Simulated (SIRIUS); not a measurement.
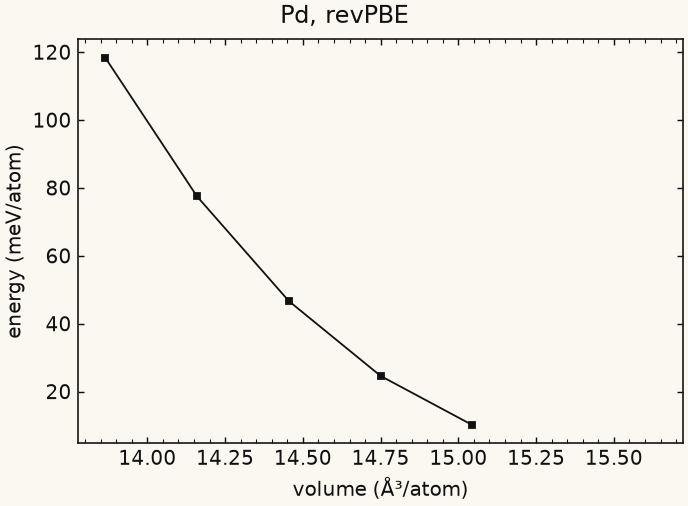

The picture above shows the energy against volume for Pd, space group Fm-3m (No. 225).

Cell as given: a = 2.753 Å, b = 2.753 Å, c = 2.753 Å, α = 60.00°, β = 60.00°, γ = 60.00°; 1 atom.

Computed with SIRIUS 7.12.0: all-electron LAPW DFT, no spin polarisation; energies at scaled volumes of the given cell, shape and fractions fixed, counted from the fit's minimum, third-order Birch-Murnaghan fit. Level: revPBE.

k mesh 12×12×12; occupations Fermi–Dirac; smearing width 0.05 eV; potentials all electron FP LAPW; program settings basis apw+lo standard, gk cutoff 3.52 1/bohr, pw cutoff 20 1/bohr.

The points at volume 15.340 Å³/atom and 15.635 Å³/atom are left out of the plot. What values does the calculation give there?

```csv
volume (Å³/atom),energy (meV/atom)
15.340,2
15.635,0
```

Note: the fit and the printed pressures don't fully agree, or the minimum lies near the end of the range.

The revPBE equation of state behind this took 2.1 min of wall time on one thread of Intel Xeon 6975P-C (Granite Rapids). The host was shared, so the time is rough.
